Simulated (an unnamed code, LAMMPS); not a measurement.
# Gap against volume in glassy 67SiO2-11B2O3-11CaO-11K2O (mol %) (143 atoms)

Density of this cell: 2.43 g/cm³. The cell holds 143 atoms: 31 Si, 10 B, 5 Ca, 10 K and 87 O. Cell: a = 12.676 Å, b = 12.452 Å, c = 12.881 Å, α = 86.0°, β = 89.9°, γ = 88.6°. The starting structure: 143 atoms (31 Si, 10 B, 5 Ca, 10 K, 87 O) placed at random at 2.34 g/cm³, melted at 3000 K for 20 ps at fixed volume with the Buckingham and Coulomb pair potential of Guillot and Sator (Geochim. Cosmochim. Acta 71, 1249 (2007)) with the boron terms of Wang et al. (J. Non-Cryst. Solids 498, 294 (2018)). Quenched from 3000 K to 300 K at 20 K/ps and fixed volume, held 10 ps at zero pressure.

Calculated with the unnamed code: Kohn-Sham DFT, PBE, PAW (set soft_2), plane waves; cutoff 420 eV, Γ point, fixed occupations. The relaxed cell was scaled evenly and the atoms were relaxed at each volume. The gap is that between the highest filled and the lowest empty Kohn-Sham level on the run's k-points.

```
volume (Å³/atom)  gap (eV)
          13.327               3.560
          13.753               3.492
          14.178               3.441
          14.603                   ?
          15.029               3.347
```

Task: Fit a straight line in ln V to the rows given and interpolate to the withheld row.

Worked fit:

A volume deformation potential makes the spacing linear in u = ln(V/V0), with V0 = 14.178 Å³ the relaxed volume; v is the spacing.

| u = ln(V/V0) | v (eV) |
| --- | --- |
| -0.0618756 | 3.5596 |
| -0.0304596 | 3.4924 |
| 0 | 3.4405 |
| 0.0582686 | 3.347 |

With n = 4: mean u = -0.00851664, mean v = 3.45987, Σ(u − ū)² = 0.0078615, Σ(u − ū)(v − v̄) = -0.013738. Slope b = -0.013738 / 0.0078615 = -1.7475; intercept a = v̄ − b ū = 3.4450.

At the withheld volume u = 0.02956, and v = a + b u.

Prediction at 14.603: 3.393 eV. The run gave 3.391 eV, so the fit is high by 0.0021 eV (0.063 % of the value).

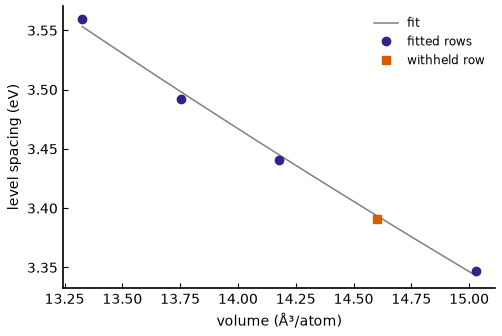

The fit, the rows that it rests on and the withheld row.

The slope, -1.75 eV, says that the spacing narrows on expansion. Among the rows given, the largest miss of the fit is at 13.327, by 0.0065 eV (3.0 % of the range of the table).

Limits: The table spans 12 % in volume, wide for a linear law. Semilocal functionals tend to put gaps under measured ones. Only the Γ point is sampled. Atoms move by up to 1.1 Å in these relaxations, so the structure changes along the series. Defect or tail levels can set the spacing of a disordered cell.

Wall times in the study that this comes from, which may hold more runs than are used here (unnamed code, PBE, K10Ca5Si31B10O87, 143 atoms, k-mesh 1×1×1, cutoff 420 eV), all on 4 threads of Intel Xeon Platinum 8488C (Sapphire Rapids), shared host:

| run | runs | wall time |
| --- | --- | --- |
| SCF and DOS | 1 | 35 s |
| relaxation of atoms | 4 | 4.1 to 6.5 min each |

[Logs are printed without paths, hosts, clocks, repeated set-up lines and the standing remarks that a program may print on its own settings, such as how far it seeks lower states.]

[Hosts, paths, dates, database ids (printed as entryN), source tags and the programs' standing remarks are cut or masked in the printed files.]
